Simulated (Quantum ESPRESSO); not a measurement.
## Collinear magnetic orders of LaCo2P2 with Quantum ESPRESSO

Does LaCo2P2 prefer parallel or opposed moments, or none?

Calculated with Quantum ESPRESSO 7.5; PBEsol; plane waves with GBRV 1.5 PBEsol potentials, no spin-orbit coupling.

**Measured values to reproduce.**

“Co-existence of short- and long-range magnetic order in LaCo2P2” (2021, arxiv:2107.02560) quotes from earlier work for LaCo2P2, tetragonal ThCr2Si2-type (polycrystalline, earlier study): moment (ordered moment per Co, perpendicular to [001]) 0.44 ± 0.03 μB [Literature value from an earlier neutron study; in-plane direction not resolved by powder …].

### 1. The starting structure

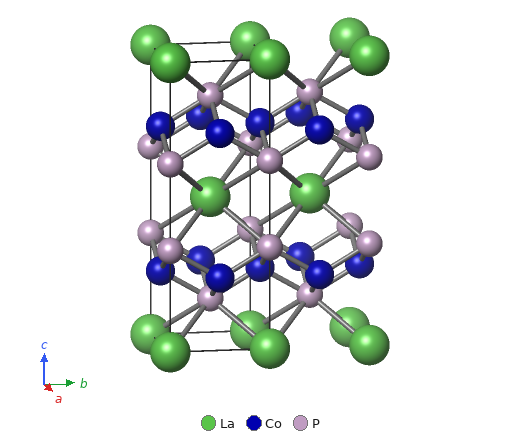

Start, viewed slightly off an axis; lanthanum green, cobalt blue, phosphorus pink. 1×2×1 cells are drawn. This picture shows the conventional cell, with its axes. Some periodic images of atoms are drawn too.

The cell comes from Materials Project 2023-11-01, a database of computed structures, and need not be the stable phase.

### 2. Start 1: ferro ++

The signs are those of the starting moments on the seeded atoms, the atoms that are given a moment.

pw.in

```
&CONTROL
  calculation = 'scf'
  prefix = 'pwscf'
  outdir = './tmp'
  pseudo_dir = './pseudo'
  disk_io = 'nowf'
/
&SYSTEM
  ibrav = 0
  nat = 5
  ntyp = 3
  ecutwfc = 40
  ecutrho = 280
  nbnd = 39
  occupations = 'smearing'
  smearing = 'fd'
  degauss = 0.00734986
  nspin = 2
  starting_magnetization(1) = 0
  starting_magnetization(2) = 0.1176
  starting_magnetization(3) = 0
/
&ELECTRONS
  conv_thr = 1d-08
  electron_maxstep = 150
  mixing_beta = 0.3
/
ATOMIC_SPECIES
La    138.9055 la_pbesol_v1.uspp.F.UPF
Co     58.9332 co_pbesol_v1.2.uspp.F.UPF
P      30.9738 p_pbesol_v1.5.uspp.F.UPF
CELL_PARAMETERS angstrom
  -1.9001893235    1.9001893235    5.5070500327
   1.9001893235   -1.9001893235    5.5070500327
   1.9001893235    1.9001893235   -5.5070500327
ATOMIC_POSITIONS crystal
La      0.0000000000    0.0000000000    0.0000000000
Co      0.7500000000    0.2500000000    0.5000000000
Co      0.2500000000    0.7500000000    0.5000000000
P       0.3503490900    0.3503490900    0.0000000000
P       0.6496509100    0.6496509100    0.0000000000
K_POINTS automatic
10 10 10 0 0 0
```

Started as:

```sh
OMP_NUM_THREADS=1 mpirun -n 8 pw.x -nk 8 -in pw.in > pw.out
```

Output:

```text
Program PWSCF v.7.5 starts

     Message from routine setup:
     using ibrav=0 with symmetry is DISCOURAGED, use correct ibrav instead

     K-points division:     npool     =       8
     Subspace diagonalization in iterative solution of the eigenvalue problem:

     G-vector sticks info
     --------------------
     sticks:   dense  smooth     PW     G-vecs:    dense   smooth      PW
     Sum        2353    1353    485                42319    18365    4009

     Using Slab Decomposition

     bravais-lattice index     =            0
     lattice parameter (alat)  =      11.5797  a.u.
     unit-cell volume          =     536.7467 (a.u.)^3
     number of atoms/cell      =            5
     number of atomic types    =            3
     number of electrons       =        55.00
     number of Kohn-Sham states=           39
     kinetic-energy cutoff     =      40.0000  Ry
     charge density cutoff     =     280.0000  Ry
     scf convergence threshold =      1.0E-08
     mixing beta               =       0.3000
     number of iterations used =            8  plain     mixing
     Exchange-correlation= SLA  PW   PSX  PSC
                           (   1   4  10   8   0   0   0)

     celldm(1)=  11.579726  celldm(2)=   0.000000  celldm(3)=   0.000000
     celldm(4)=   0.000000  celldm(5)=   0.000000  celldm(6)=   0.000000

     crystal axes: (cart. coord. in units of alat)
               a(1) = (  -0.310097   0.310097   0.898710 )
               a(2) = (   0.310097  -0.310097   0.898710 )
               a(3) = (   0.310097   0.310097  -0.898710 )

     reciprocal axes: (cart. coord. in units 2 pi/alat)
               b(1) = ( -0.000000  1.612399  0.556353 )
               b(2) = (  1.612399 -0.000000  0.556353 )
               b(3) = (  1.612399  1.612399  0.000000 )

     PseudoPot. # 1 for La read from file:
     la_pbesol_v1.uspp.F.UPF
     Pseudo is Ultrasoft + core correction, Zval = 11.0
     Generated by new atomic code, or converted to UPF format
     Using radial grid of  995 points,  8 beta functions with:
                l(1) =   0
                l(2) =   0
                l(3) =   1
                l(4) =   1
                l(5) =   2
                l(6) =   2
                l(7) =   3
                l(8) =   3
     Q(r) pseudized with  8 coefficients,  rinner =    1.700   1.700   1.700
                                                       1.700   1.700   1.700
                                                       1.700

     PseudoPot. # 2 for Co read from file:
     co_pbesol_v1.2.uspp.F.UPF
     Pseudo is Ultrasoft + core correction, Zval = 17.0
     Generated by new atomic code, or converted to UPF format
     Using radial grid of  863 points,  6 beta functions with:
                l(1) =   0
                l(2) =   0
                l(3) =   1
                l(4) =   1
                l(5) =   2
                l(6) =   2
     Q(r) pseudized with  8 coefficients,  rinner =    1.200   1.200   1.200
                                                       1.200   1.200

     PseudoPot. # 3 for P  read from file:
     p_pbesol_v1.5.uspp.F.UPF
     Pseudo is Ultrasoft + core correction, Zval =  5.0
     Generated by new atomic code, or converted to UPF format
     Using radial grid of  903 points,  6 beta functions with:
                l(1) =   0
                l(2) =   0
                l(3) =   1
                l(4) =   1
                l(5) =   2
                l(6) =   2
     Q(r) pseudized with  8 coefficients,  rinner =    1.300   1.300   1.300
                                                       1.300   1.300

     atomic species   valence    mass     pseudopotential
     La               11.00   138.90550     La( 1.00)
     Co               17.00    58.93320     Co( 1.00)
     P                 5.00    30.97380     P ( 1.00)

     Starting magnetic structure
     atomic species   magnetization
     La              0.000
     Co              0.118
     P               0.000

     16 Sym. Ops., with inversion, found

   Cartesian axes

     site n.     atom                  positions (alat units)
         1        La     tau(   1) = (   0.0000000   0.0000000   0.0000000  )
         2        Co     tau(   2) = (   0.0000000   0.3100969   0.4493550  )
         3        Co     tau(   3) = (   0.3100969   0.0000000   0.4493550  )
         4        P      tau(   4) = (  -0.0000000   0.0000000   0.6297245  )
         5        P      tau(   5) = (  -0.0000000  -0.0000000   1.1676956  )

     number of k points=   102  Fermi-Dirac smearing, width (Ry)=  0.0073

     Number of k-points >= 100: set verbosity='high' to print them.

     Dense  grid:    42319 G-vectors     FFT dimensions: (  64,  64,  64)

     Smooth grid:    18365 G-vectors     FFT dimensions: (  48,  48,  48)

     Check: negative core charge=   -0.000019
     Generating pointlists ...
     new r_m :   0.2122 (alat units)  2.4574 (a.u.) for type    1
     new r_m :   0.1480 (alat units)  1.7136 (a.u.) for type    2
     new r_m :   0.1480 (alat units)  1.7136 (a.u.) for type    3

     Initial potential from superposition of free atoms

     starting charge      52.9703, renormalised to      55.0000

     negative rho (up, down):  3.958E-02 3.959E-02
     Starting wfcs are   54 randomized atomic wfcs

     Self-consistent Calculation

     iteration #  1     ecut=    40.00 Ry     beta= 0.30
     Davidson diagonalization with overlap
     ethr =  1.00E-02,  avg # of iterations =  3.2

     negative rho (up, down):  1.537E-02 1.301E-02

     total energy              =    -717.73056166 Ry
     estimated scf accuracy    <      30.96607983 Ry

     total magnetization       =     1.92 Bohr mag/cell
     absolute magnetization    =     2.51 Bohr mag/cell

     iteration #  2     ecut=    40.00 Ry     beta= 0.30
     Davidson diagonalization with overlap
     ethr =  1.00E-02,  avg # of iterations =  4.5

     negative rho (up, down):  1.740E-02 1.517E-02

     total energy              =    -729.27822134 Ry
     estimated scf accuracy    <      41.43214539 Ry

     total magnetization       =     0.11 Bohr mag/cell
     absolute magnetization    =     0.20 Bohr mag/cell

     iteration #  3     ecut=    40.00 Ry     beta= 0.30
     Davidson diagonalization with overlap
     ethr =  1.00E-02,  avg # of iterations =  2.0

     negative rho (up, down):  2.041E-02 1.847E-02

     total energy              =    -729.20592473 Ry
     estimated scf accuracy    <       8.83294241 Ry

     total magnetization       =     0.45 Bohr mag/cell
     absolute magnetization    =     0.55 Bohr mag/cell

     [... further iterations left out ...]

     iteration # 17     ecut=    40.00 Ry     beta= 0.30
     Davidson diagonalization with overlap
     ethr =  5.63E-09,  avg # of iterations =  2.7

     negative rho (up, down):  2.588E-02 2.621E-02

     total energy              =    -730.08245421 Ry
     estimated scf accuracy    <       0.00000289 Ry

     total magnetization       =     0.98 Bohr mag/cell
     absolute magnetization    =     1.08 Bohr mag/cell

     iteration # 18     ecut=    40.00 Ry     beta= 0.30
     Davidson diagonalization with overlap
     ethr =  5.25E-09,  avg # of iterations =  1.7

     negative rho (up, down):  2.587E-02 2.620E-02

     total energy              =    -730.08245468 Ry
     estimated scf accuracy    <       0.00000047 Ry

     total magnetization       =     0.98 Bohr mag/cell
     absolute magnetization    =     1.07 Bohr mag/cell

     iteration # 19     ecut=    40.00 Ry     beta= 0.30
     Davidson diagonalization with overlap
     ethr =  8.61E-10,  avg # of iterations =  3.0

     negative rho (up, down):  2.587E-02 2.621E-02

     total energy              =    -730.08245476 Ry
     estimated scf accuracy    <       0.00000004 Ry

     total magnetization       =     0.98 Bohr mag/cell
     absolute magnetization    =     1.07 Bohr mag/cell

     iteration # 20     ecut=    40.00 Ry     beta= 0.30
     Davidson diagonalization with overlap
     ethr =  6.68E-11,  avg # of iterations =  4.5

     negative rho (up, down):  2.587E-02 2.621E-02

     Magnetic moment per site  (integrated on atomic sphere of radius R)
     atom   1 (R=0.212)  charge=  8.3854  magn=  0.0124
     atom   2 (R=0.148)  charge= 15.0448  magn=  0.4677
     atom   3 (R=0.148)  charge= 15.0448  magn=  0.4677
     atom   4 (R=0.148)  charge=  2.4758  magn=  0.0046
     atom   5 (R=0.148)  charge=  2.4758  magn=  0.0046

     End of self-consistent calculation

     Number of k-points >= 100: set verbosity='high' to print the bands.

     the Fermi energy is    14.2856 ev

!    total energy              =    -730.08245478 Ry
     estimated scf accuracy    <          2.5E-09 Ry
     smearing contrib. (-TS)   =      -0.00926628 Ry
     internal energy E=F+TS    =    -730.07318850 Ry

     The total energy is F=E-TS. E is the sum of the following terms:
     one-electron contribution =    -530.05127994 Ry
     hartree contribution      =     295.02648702 Ry
     xc contribution           =    -125.76629603 Ry
     ewald contribution        =    -369.28209956 Ry

     total magnetization       =     0.97 Bohr mag/cell
     absolute magnetization    =     1.07 Bohr mag/cell

     convergence has been achieved in  20 iterations

=------------------------------------------------------------------------------=
   JOB DONE.
=------------------------------------------------------------------------------=
```

Run time: 5.3 min. Hardware: 8 MPI ranks of Arm Neoverse N1, shared host; peak memory 1.5 GiB.

Spin moment in the atom's sphere by atom:

| atom | spin moment in the atom's sphere (μB) |
| --- | --- |
| La1 | 0.012 |
| Co2 | 0.468 |
| Co3 | 0.468 |
| P4 | 0.005 |
| P5 | 0.005 |

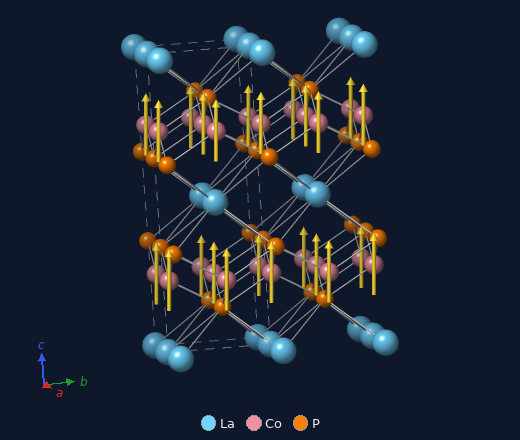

Spin moment in the atom's sphere as arrows, the longest 0.468 μB. Up and down stand for the sign. Arrows give size and sign along the axis of quantisation, drawn up and down the page. 2×2×1 conventional cells are drawn. Some periodic images of atoms are drawn too.

Numbers from this step:

```
smearing term TS       : 0.1261 eV
magnetization          : 0.975 μB
absolute magnetization : 1.073 μB
final state            : ferromagnetic
```

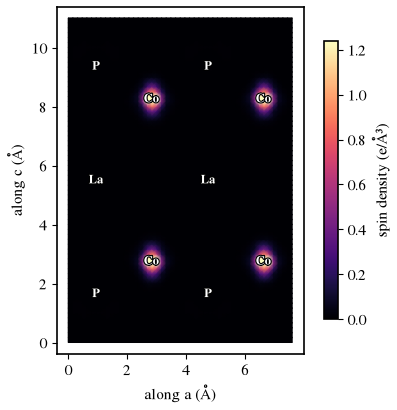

Spin density in the ac plane of the conventional cell at fractional y = 0.000, with atoms of La and Co and P within 0.2 Å of it. The map starts off the cell's origin, so that atoms lie inside it.

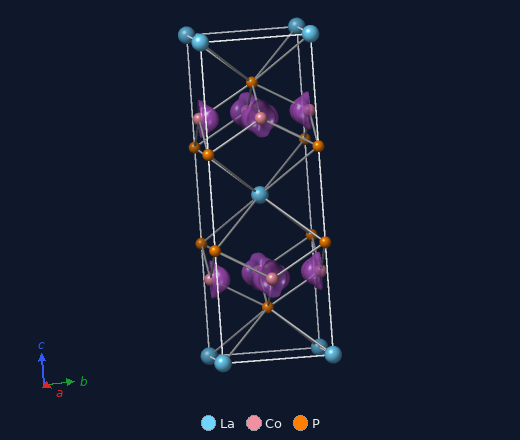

Surface of spin density = 0.1 e/Å³, which holds about 70 % of the integral of its size.

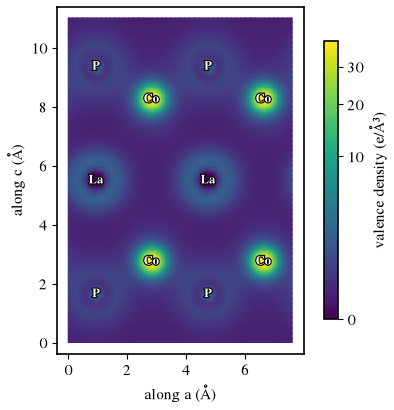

Valence density in the ac plane of the conventional cell at fractional y = 0.000, with atoms of La and Co and P within 0.2 Å of it. It is the smooth field of the valence electrons, not physical close to the nuclei. The map starts off the cell's origin, so that atoms lie inside it. The colour scale is stretched toward low values.

### 3. Run 2 (antiferro +−)

pw.in, as its differences from that of step 2:

```diff
@@ -10,6 +10,6 @@
   nat = 5
-  ntyp = 3
+  ntyp = 4
   ecutwfc = 40
   ecutrho = 280
-  nbnd = 39
+  nbnd = 37
   occupations = 'smearing'
@@ -20,3 +20,4 @@
   starting_magnetization(2) = 0.1176
-  starting_magnetization(3) = 0
+  starting_magnetization(3) = -0.1176
+  starting_magnetization(4) = 0
 /
@@ -29,3 +30,4 @@
 La    138.9055 la_pbesol_v1.uspp.F.UPF
-Co     58.9332 co_pbesol_v1.2.uspp.F.UPF
+Co1    58.9332 co_pbesol_v1.2.uspp.F.UPF
+Co2    58.9332 co_pbesol_v1.2.uspp.F.UPF
 P      30.9738 p_pbesol_v1.5.uspp.F.UPF
@@ -37,4 +39,4 @@
 La      0.0000000000    0.0000000000    0.0000000000
-Co      0.7500000000    0.2500000000    0.5000000000
-Co      0.2500000000    0.7500000000    0.5000000000
+Co1     0.7500000000    0.2500000000    0.5000000000
+Co2     0.2500000000    0.7500000000    0.5000000000
 P       0.3503490900    0.3503490900    0.0000000000
```

Output:

```text
[banner, memory and clock lines left out]
Program PWSCF v.7.5 starts

     Message from routine setup:
     using ibrav=0 with symmetry is DISCOURAGED, use correct ibrav instead

     bravais-lattice index     =            0
     lattice parameter (alat)  =      11.5797  a.u.
     unit-cell volume          =     536.7467 (a.u.)^3
     number of atoms/cell      =            5
     number of atomic types    =            4
     number of electrons       =        55.00
     number of Kohn-Sham states=           37
     kinetic-energy cutoff     =      40.0000  Ry
     charge density cutoff     =     280.0000  Ry
     scf convergence threshold =      1.0E-08
     mixing beta               =       0.3000
     number of iterations used =            8  plain     mixing
     Exchange-correlation= SLA  PW   PSX  PSC
                           (   1   4  10   8   0   0   0)

     celldm(1)=  11.579726  celldm(2)=   0.000000  celldm(3)=   0.000000
     celldm(4)=   0.000000  celldm(5)=   0.000000  celldm(6)=   0.000000

     crystal axes: (cart. coord. in units of alat)
               a(1) = (  -0.310097   0.310097   0.898710 )
               a(2) = (   0.310097  -0.310097   0.898710 )
               a(3) = (   0.310097   0.310097  -0.898710 )

     reciprocal axes: (cart. coord. in units 2 pi/alat)
               b(1) = ( -0.000000  1.612399  0.556353 )
               b(2) = (  1.612399 -0.000000  0.556353 )
               b(3) = (  1.612399  1.612399  0.000000 )

     PseudoPot. # 1 for La read from file:
     la_pbesol_v1.uspp.F.UPF
     Pseudo is Ultrasoft + core correction, Zval = 11.0

     PseudoPot. # 2 for Co read from file:
     co_pbesol_v1.2.uspp.F.UPF
     Pseudo is Ultrasoft + core correction, Zval = 17.0

     PseudoPot. # 3 for Co read from file:
     co_pbesol_v1.2.uspp.F.UPF
     Pseudo is Ultrasoft + core correction, Zval = 17.0

     PseudoPot. # 4 for P  read from file:
     p_pbesol_v1.5.uspp.F.UPF
     Pseudo is Ultrasoft + core correction, Zval =  5.0

     atomic species   valence    mass     pseudopotential
     La               11.00   138.90550     La( 1.00)
     Co1              17.00    58.93320     Co( 1.00)
     Co2              17.00    58.93320     Co( 1.00)
     P                 5.00    30.97380     P ( 1.00)

     Starting magnetic structure
     atomic species   magnetization
     La              0.000
     Co1             0.118
     Co2            -0.118
     P               0.000

      8 Sym. Ops. (no inversion) found

   Cartesian axes

     site n.     atom                  positions (alat units)
         1        La     tau(   1) = (   0.0000000   0.0000000   0.0000000  )
         2        Co1    tau(   2) = (   0.0000000   0.3100969   0.4493550  )
         3        Co2    tau(   3) = (   0.3100969   0.0000000   0.4493550  )
         4        P      tau(   4) = (  -0.0000000   0.0000000   0.6297245  )
         5        P      tau(   5) = (  -0.0000000  -0.0000000   1.1676956  )

     number of k points=   102  Fermi-Dirac smearing, width (Ry)=  0.0073

     Number of k-points >= 100: set verbosity='high' to print them.

     Dense  grid:    42319 G-vectors     FFT dimensions: (  64,  64,  64)

     Smooth grid:    18365 G-vectors     FFT dimensions: (  48,  48,  48)

     Check: negative core charge=   -0.000019
     Generating pointlists ...
     new r_m :   0.2122 (alat units)  2.4574 (a.u.) for type    1
     new r_m :   0.1480 (alat units)  1.7136 (a.u.) for type    2
     new r_m :   0.1480 (alat units)  1.7136 (a.u.) for type    3
     new r_m :   0.1480 (alat units)  1.7136 (a.u.) for type    4

     Initial potential from superposition of free atoms

     starting charge      52.9703, renormalised to      55.0000

     negative rho (up, down):  3.959E-02 3.959E-02
     Starting wfcs are   54 randomized atomic wfcs

     Self-consistent Calculation

     iteration #  1     ecut=    40.00 Ry     beta= 0.30
     Davidson diagonalization with overlap
     ethr =  1.00E-02,  avg # of iterations =  3.4

     negative rho (up, down):  1.153E-02 1.151E-02

     total energy              =    -716.83179518 Ry
     estimated scf accuracy    <      32.72175022 Ry

     total magnetization       =    -0.00 Bohr mag/cell
     absolute magnetization    =     2.56 Bohr mag/cell

     iteration #  2     ecut=    40.00 Ry     beta= 0.30
     Davidson diagonalization with overlap
     ethr =  1.00E-02,  avg # of iterations =  4.7

     negative rho (up, down):  1.375E-02 1.374E-02

     total energy              =    -729.41549165 Ry
     estimated scf accuracy    <      43.25681307 Ry

     total magnetization       =    -0.00 Bohr mag/cell
     absolute magnetization    =     0.20 Bohr mag/cell

     [... further iterations left out ...]

     iteration # 32     ecut=    40.00 Ry     beta= 0.30
     Davidson diagonalization with overlap
     ethr =  3.06E-11,  avg # of iterations =  3.5

     negative rho (up, down):  2.596E-02 2.596E-02

     total energy              =    -730.08114577 Ry
     estimated scf accuracy    <       0.00000001 Ry

     total magnetization       =     0.00 Bohr mag/cell
     absolute magnetization    =     0.00 Bohr mag/cell

     iteration # 33     ecut=    40.00 Ry     beta= 0.30
     Davidson diagonalization with overlap
     ethr =  2.52E-11,  avg # of iterations =  2.9

     negative rho (up, down):  2.596E-02 2.596E-02

     Magnetic moment per site  (integrated on atomic sphere of radius R)
     atom   1 (R=0.212)  charge=  8.3858  magn= -0.0000
     atom   2 (R=0.148)  charge= 15.0469  magn=  0.0001
     atom   3 (R=0.148)  charge= 15.0469  magn=  0.0002
     atom   4 (R=0.148)  charge=  2.4746  magn= -0.0000
     atom   5 (R=0.148)  charge=  2.4746  magn= -0.0000

     End of self-consistent calculation

     Number of k-points >= 100: set verbosity='high' to print the bands.

     the Fermi energy is    14.3105 ev

!    total energy              =    -730.08114578 Ry
     estimated scf accuracy    <          1.3E-09 Ry
     smearing contrib. (-TS)   =      -0.01261924 Ry
     internal energy E=F+TS    =    -730.06852654 Ry

     The total energy is F=E-TS. E is the sum of the following terms:
     one-electron contribution =    -530.08088685 Ry
     hartree contribution      =     295.04956179 Ry
     xc contribution           =    -125.75510192 Ry
     ewald contribution        =    -369.28209956 Ry

     total magnetization       =     0.00 Bohr mag/cell
     absolute magnetization    =     0.00 Bohr mag/cell

     convergence has been achieved in  33 iterations
```

Elapsed: 7.9 min, on 8 MPI ranks; peak memory 1.5 GiB; 63 min of CPU time.

Spin moment in the atom's sphere by atom:

| atom | spin moment in the atom's sphere (μB) |
| --- | --- |
| La1 | 0.0000 |
| Co2 | 0.0001 |
| Co3 | 0.0002 |
| P4 | 0.0000 |
| P5 | 0.0000 |

Read from the output:

```
smearing term TS       : 0.1717 eV
magnetization          : 0 μB
absolute magnetization : 0 μB
final state            : non-magnetic
```

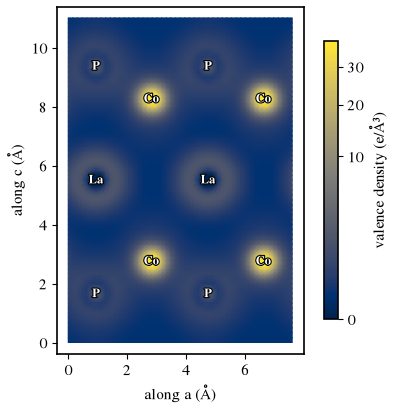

Valence density in the ac plane of the conventional cell at fractional y = 0.000, with atoms of La and Co and P within 0.2 Å of it. It is the smooth field of the valence electrons, not physical close to the nuclei. The map starts off the cell's origin, so that atoms lie inside it. The colour scale is stretched toward low values.

(Part 1 of 2 ends here.)

[Logs and program files are shortened in this print: banners, set-up blocks, solver, clock and traceback lines can be left out without a mark of their own.]

[Logs are printed without paths, hosts, clocks, repeated set-up lines and the standing remarks that a program may print on its own settings, such as how far it seeks lower states.]

[Hosts, paths, dates, database ids (printed as entryN), source tags and the programs' standing remarks are cut or masked in the printed files.]

[Where a cell is said to come from a database of computed structures, the database is the Materials Project.]
